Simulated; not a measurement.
**B2FH4N: single points with varied inputs**

How do the results and run time of B2FH4N respond when the settings are drawn wide?

Computed with an electronic-structure code, Gaussian basis. Level: the settings change from run to run.

### 1 The molecule

The geometry comes from an earlier relaxation with PBE0-D4 in a triple-zeta def2 set; it is a stationary point, not always the lowest conformer.

SMILES `NBBF`, 8 atoms, charge 0, spin multiplicity 1.

Atoms are counted from 1 here; the program's logs count them from 0.

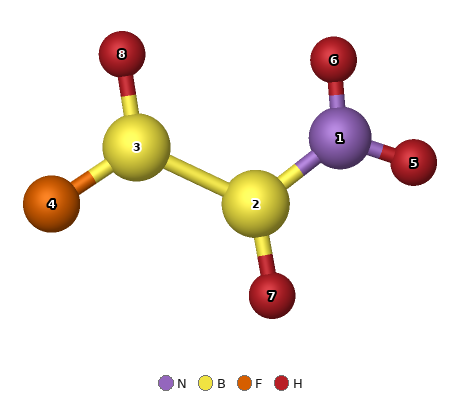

The geometry (nitrogen purple, boron yellow, fluorine orange, hydrogen red); atoms are numbered from 1 in the order of the file.

### 2 r2SCAN50/pcseg-2

Options: density fitting with def2-universal-jkfit, a grid of angular degree 47, D3(BJ) dispersion, high accuracy.

The input, in.yaml:

```yaml
crystal:
  periodic: [false, false, false]
  atoms:
    - {symbol: N, position_ang: [-0.552169, 1.185944, 0.037497]}
    - {symbol: B, position_ang: [0.204450, 0.189220, -0.562017]}
    - {symbol: B, position_ang: [0.417015, -1.266798, 0.315171]}
    - {symbol: F, position_ang: [1.145853, -2.266400, -0.164589]}
    - {symbol: H, position_ang: [-0.740211, 2.080609, -0.385138]}
    - {symbol: H, position_ang: [-0.969962, 1.080381, 0.948713]}
    - {symbol: H, position_ang: [0.655993, 0.417325, -1.650292]}
    - {symbol: H, position_ang: [-0.068867, -1.477282, 1.404956]}
basis:
  gaussian: {orbitals: pcseg-2, fitting: {mean_field: def2-universal-jkfit}, final_grid: {core_spheres: 20, valence_spheres: 16, degree: 47}}
hamiltonian: {xc: {name: r2SCAN50}, dispersion: d3bj}
accuracy: high
output: {forces: true}
```

Launch:

```sh
dft run in.yaml --threads 2 --pin off --events-out ev --progress --plain --max-ram 4352MiB
```

Standard output:

```text
Warning: the engine holds no damping parameters fitted to this dispersion correction and functional, so the run takes those fitted to r2scan50 beside the three-body term, which d3bj leaves out (hamiltonian.dispersion, under Limitations)
Functional definition: r2SCAN50
  name "r2SCAN50"
  cite "Bursch, Neugebauer, Ehlert & Grimme, J. Chem. Phys. 156, 134105 (2022) doi:10.1063/5.0086040"
  cite "Furness, Kaplan, Ning, Perdew & Sun, J. Phys. Chem. Lett. 11, 8208 (2020) doi:10.1021/acs.jpclett.0c02405"
  cite "Furness, Kaplan, Ning, Perdew & Sun, J. Phys. Chem. Lett. 11, 9248 (2020) doi:10.1021/acs.jpclett.0c03077"
  parent r2scan
  parameter a = 0.5
  parameter k0 = 0.174
  parameter k1 = 0.065
  parameter a1 = 4.9479
  exchange = (1 - a)*r2scan_x(k0 = k0, k1 = k1, a1 = a1) + a*exact_x
  correlation = r2scan_c
376 factors; integrals over basis functions are off by at most 1.1e0 eV
mean field evaluation 1: about -5620.1254 eV, gradient 4.9e1 eV
mean field evaluation 2: about -5620.2852 eV, gradient 4.7e1 eV
mean field evaluation 4: about -5624.4764 eV, gradient 1.2e0 eV
mean field evaluation 8: about -5624.4811 eV, gradient 2.1e-2 eV
mean field evaluation 16: about -5624.4811 eV, gradient 1.3e-6 eV
mean field -5624.48106793 eV, -206.6958668361 hartree, gradient 3.3e-8 eV, S^2 0.000000; 0 other end points of the search recorded, 0 dependent functions left out
the calculation of the forces begins
reference -5624.48106857 eV, -206.6958668599 hartree; 15, 15 occupied and 161, 161 virtual orbitals, 376 factors
Total energy: -5624.51718096 eV, -206.6971939658 hartree
Atom 0 at    -0.552169     1.185944     0.037497 Å, force    -0.113548     0.132958     0.105313 eV/Å
Atom 1 at     0.204450     0.189220    -0.562017 Å, force    -0.136798     0.311094    -0.009000 eV/Å
Atom 2 at     0.417015    -1.266798     0.315171 Å, force     0.248637    -0.502907    -0.019309 eV/Å
Atom 3 at     1.145853    -2.266400    -0.164589 Å, force    -0.357767     0.497771     0.228421 eV/Å
Atom 4 at    -0.740211     2.080609    -0.385138 Å, force     0.107933    -0.487910     0.219675 eV/Å
Atom 5 at    -0.969962     1.080381     0.948713 Å, force     0.227201     0.054298    -0.492648 eV/Å
Atom 6 at     0.655993     0.417325    -1.650292 Å, force    -0.080279    -0.058491     0.209903 eV/Å
Atom 7 at    -0.068867    -1.477282     1.404956 Å, force     0.104620     0.053188    -0.242356 eV/Å
Dipole moment:    -0.320498     0.488055     0.186779 e Å
```

It took 3.1 s on 2 threads of Intel Xeon Platinum 8488C, shared host.

Largest force 0.654 eV/Å, dipole 2.94 D.

### 3 BLYP/def2-mTZVPP

Options: D3(BJ) dispersion.

Changes to in.yaml since step 2:

```diff
@@ -12,5 +12,4 @@
 basis:
-  gaussian: {orbitals: pcseg-2, fitting: {mean_field: def2-universal-jkfit}, final_grid: {core_spheres: 20, valence_spheres: 16, degree: 47}}
-hamiltonian: {xc: {name: r2SCAN50}, dispersion: d3bj}
-accuracy: high
+  gaussian: {orbitals: def2-mTZVPP}
+hamiltonian: {xc: {name: BLYP}, dispersion: d3bj}
 output: {forces: true}
```

Launched as before.

Standard output:

```text
Functional definition: BLYP
  name "BLYP"
  cite "Becke, Phys. Rev. A 38, 3098 (1988) doi:10.1103/PhysRevA.38.3098"
  cite "Lee, Yang & Parr, Phys. Rev. B 37, 785 (1988) doi:10.1103/PhysRevB.37.785"
  parameter beta = 0.0042
  parameter a = 0.04918
  parameter b = 0.132
  parameter c = 0.2533
  parameter d = 0.349
  exchange = b88_x(beta = beta)
  correlation = lyp_c(a = a, b = b, c = c, d = d)
886 factors; their error is unknown
mean field evaluation 1: about -5617.5408 eV, gradient 7.1e1 eV
mean field evaluation 2: about -5589.9518 eV, gradient 1.2e2 eV
mean field evaluation 4: about -5627.0159 eV, gradient 9.0e0 eV
mean field evaluation 8: about -5627.1968 eV, gradient 5.4e-2 eV
mean field evaluation 16: about -5627.1798 eV, gradient 6.7e-5 eV
mean field -5627.17984697 eV, -206.7950451366 hartree, gradient 6.7e-5 eV, S^2 0.000000; 0 other end points of the search recorded, 0 dependent functions left out
the calculation of the forces begins
reference -5627.18017089 eV, -206.7950570405 hartree; 15, 15 occupied and 91, 91 virtual orbitals, 886 factors
Total energy: -5627.40724888 eV, -206.8034020029 hartree
Atom 0 at    -0.552169     1.185944     0.037497 Å, force    -0.016540     0.036080    -0.001697 eV/Å
Atom 1 at     0.204450     0.189220    -0.562017 Å, force     0.306138    -0.428928    -0.221595 eV/Å
Atom 2 at     0.417015    -1.266798     0.315171 Å, force    -0.397509     0.567733     0.245308 eV/Å
Atom 3 at     1.145853    -2.266400    -0.164589 Å, force     0.425377    -0.586708    -0.279381 eV/Å
Atom 4 at    -0.740211     2.080609    -0.385138 Å, force    -0.107135     0.413601    -0.155282 eV/Å
Atom 5 at    -0.969962     1.080381     0.948713 Å, force    -0.197821    -0.011691     0.397744 eV/Å
Atom 6 at     0.655993     0.417325    -1.650292 Å, force     0.007321     0.016780    -0.027930 eV/Å
Atom 7 at    -0.068867    -1.477282     1.404956 Å, force    -0.019831    -0.006867     0.042834 eV/Å
Dipole moment:    -0.316691     0.489832     0.180053 e Å
```

Run time: 1.1 s. Hardware: 2 threads of Intel Xeon Platinum 8488C, shared host.

Largest force 0.777 eV/Å, dipole 2.93 D.

### 4 wPBEh/def2-TZVPD

Options: atoms shaken by 0.15 Å, high accuracy.

The input, in.yaml:

```yaml
crystal:
  periodic: [false, false, false]
  atoms:
    - {symbol: N, position_ang: [-0.614427, 1.435798, 0.193464]}
    - {symbol: B, position_ang: [0.122672, 0.419192, -0.337911]}
    - {symbol: B, position_ang: [0.410440, -1.244709, 0.440412]}
    - {symbol: F, position_ang: [1.022954, -1.973560, 0.051766]}
    - {symbol: H, position_ang: [-1.073508, 2.187664, -0.343579]}
    - {symbol: H, position_ang: [-1.054462, 1.068795, 1.293659]}
    - {symbol: H, position_ang: [0.257304, 0.460325, -1.496506]}
    - {symbol: H, position_ang: [-0.071687, -1.609862, 1.359239]}
basis:
  gaussian: {orbitals: def2-TZVPD}
hamiltonian: {xc: {name: wPBEh}}
accuracy: high
output: {forces: true}
```

Launched as before.

Standard output:

```text
Functional definition: wPBEh
  name "wPBEh"
  cite "Heyd, Scuseria & Ernzerhof, J. Chem. Phys. 118, 8207 (2003) doi:10.1063/1.1564060"
  cite "Krukau, Vydrov, Izmaylov & Scuseria, J. Chem. Phys. 125, 224106 (2006) doi:10.1063/1.2404663"
  cite "Heyd & Scuseria, J. Chem. Phys. 120, 7274 (2004) doi:10.1063/1.1668634"
  cite "Ernzerhof & Perdew, J. Chem. Phys. 109, 3313 (1998) doi:10.1063/1.476928"
  cite "Perdew, Burke & Ernzerhof, Phys. Rev. Lett. 77, 3865 (1996) doi:10.1103/PhysRevLett.77.3865"
  parent pbe
  parameter a = 0.25
  parameter omega = 0.11/bohr
  exchange = wpbe_x - a*pbe_x_sr(omega) + a*exact_x_sr(omega)
  correlation = pbe_c
3076 factors; integrals over basis functions are off by at most 3.9e-9 eV
143 factors; integrals over basis functions are off by at most 2.4e-9 eV
mean field evaluation 1: about -5609.8084 eV, gradient 6.4e1 eV
mean field evaluation 2: about -5599.1385 eV, gradient 9.0e1 eV
mean field evaluation 4: about -5617.5743 eV, gradient 4.5e0 eV
mean field evaluation 8: about -5617.6105 eV, gradient 7.5e-2 eV
mean field evaluation 16: about -5617.6105 eV, gradient 2.1e-6 eV
mean field -5617.61048058 eV, -206.4433774083 hartree, gradient 2.6e-8 eV, S^2 0.000000; 0 other end points of the search recorded, 0 dependent functions left out
the calculation of the forces begins
reference -5617.61048609 eV, -206.4433776107 hartree; 15, 15 occupied and 172, 172 virtual orbitals, 3076 factors
Total energy: -5617.61048609 eV, -206.4433776107 hartree
Atom 0 at    -0.614427     1.435798     0.193464 Å, force    -2.261983    -1.206348     4.771446 eV/Å
Atom 1 at     0.122672     0.419192    -0.337911 Å, force    -0.008493    -2.238647    -0.108113 eV/Å
Atom 2 at     0.410440    -1.244709     0.440412 Å, force   -18.656750    25.512920    10.670866 eV/Å
Atom 3 at     1.022954    -1.973560     0.051766 Å, force    21.157754   -23.954389   -14.406049 eV/Å
Atom 4 at    -1.073508     2.187664    -0.343579 Å, force     0.263250    -0.697788     1.034482 eV/Å
Atom 5 at    -1.054462     1.068795     1.293659 Å, force     1.414526     2.457148    -4.475020 eV/Å
Atom 6 at     0.257304     0.460325    -1.496506 Å, force     0.633587     0.314380    -1.051850 eV/Å
Atom 7 at    -0.071687    -1.609862     1.359239 Å, force    -2.541891    -0.187276     3.564239 eV/Å
Dipole moment:    -0.169649     0.113082     0.079964 e Å
```

It took 17 s on 2 threads of Intel Xeon Platinum 8488C, shared host; peak memory 0.91 GiB.

Largest force 35.057 eV/Å, dipole 1.05 D.

### 5 B2PLYP/6-31G*

Options: coordinates scaled by 1.05, high accuracy.

The input, in.yaml:

```yaml
crystal:
  periodic: [false, false, false]
  atoms:
    - {symbol: N, position_ang: [-0.579778, 1.245241, 0.039372]}
    - {symbol: B, position_ang: [0.214672, 0.198681, -0.590118]}
    - {symbol: B, position_ang: [0.437866, -1.330138, 0.330929]}
    - {symbol: F, position_ang: [1.203146, -2.379720, -0.172819]}
    - {symbol: H, position_ang: [-0.777222, 2.184639, -0.404395]}
    - {symbol: H, position_ang: [-1.018460, 1.134400, 0.996149]}
    - {symbol: H, position_ang: [0.688793, 0.438192, -1.732807]}
    - {symbol: H, position_ang: [-0.072311, -1.551146, 1.475204]}
basis:
  gaussian: {orbitals: "6-31G*"}
hamiltonian: {xc: {name: B2PLYP}}
accuracy: high
output: {forces: true}
```

Launched as before.

Standard output:

```text
Functional definition: B2PLYP
  name "B2PLYP"
  cite "Grimme, J. Chem. Phys. 124, 034108 (2006) doi:10.1063/1.2148954"
  cite "Becke, Phys. Rev. A 38, 3098 (1988) doi:10.1103/PhysRevA.38.3098"
  cite "Lee, Yang & Parr, Phys. Rev. B 37, 785 (1988) doi:10.1103/PhysRevB.37.785"
  parameter a = 0.53
  parameter c = 0.27
  exchange = (1 - a)*b88_x + a*exact_x
  correlation = (1 - c)*lyp_c + c*(mp2_os + mp2_ss)
1510 factors; integrals over basis functions are off by at most 3.5e-9 eV
mean field evaluation 1: about -5612.6324 eV, gradient 4.1e1 eV
mean field evaluation 2: about -5612.6295 eV, gradient 4.1e1 eV
mean field evaluation 4: about -5615.8040 eV, gradient 3.2e0 eV
mean field evaluation 8: about -5615.8320 eV, gradient 9.7e-2 eV
mean field evaluation 16: about -5615.8321 eV, gradient 5.5e-6 eV
mean field -5615.83206084 eV, -206.3780216883 hartree, gradient 7.0e-8 eV, S^2 0.000000; 0 other end points of the search recorded, 0 dependent functions left out
4 core orbitals not correlated: weight in the atoms' cores, before any rotation towards them, 1.000 or more for the frozen orbitals, at most 0.000 for the correlated occupied ones
reference -5615.83208293 eV, -206.3780225001 hartree; 11, 11 occupied and 53, 53 virtual orbitals, 1510 factors
second order -16.37195159 eV of doubles, -0.00000000 eV of singles
the calculation of the forces begins
Total energy: -5620.25250986 eV, -206.5404701935 hartree
Atom 0 at    -0.579778     1.245241     0.039372 Å, force     0.175738    -0.284848    -0.093825 eV/Å
Atom 1 at     0.214672     0.198681    -0.590118 Å, force    -0.548481     0.763763     0.403548 eV/Å
Atom 2 at     0.437866    -1.330138     0.330929 Å, force     0.426877    -0.704613    -0.165904 eV/Å
Atom 3 at     1.203146    -2.379720    -0.172819 Å, force    -1.236457     1.709326     0.799512 eV/Å
Atom 4 at    -0.777222     2.184639    -0.404395 Å, force     0.354543    -1.668214     0.780120 eV/Å
Atom 5 at    -1.018460     1.134400     0.996149 Å, force     0.773854     0.205685    -1.695771 eV/Å
Atom 6 at     0.688793     0.438192    -1.732807 Å, force    -0.530907    -0.221629     1.238568 eV/Å
Atom 7 at    -0.072311    -1.551146     1.475204 Å, force     0.584834     0.200530    -1.266248 eV/Å
Dipole moment:    -0.330227     0.509516     0.188769 e Å
```

Wall time 8 s (2 threads of Intel Xeon Platinum 8488C, shared host).

Largest force 2.256 eV/Å, dipole 3.05 D.

(Continued in part 2 of 2.)
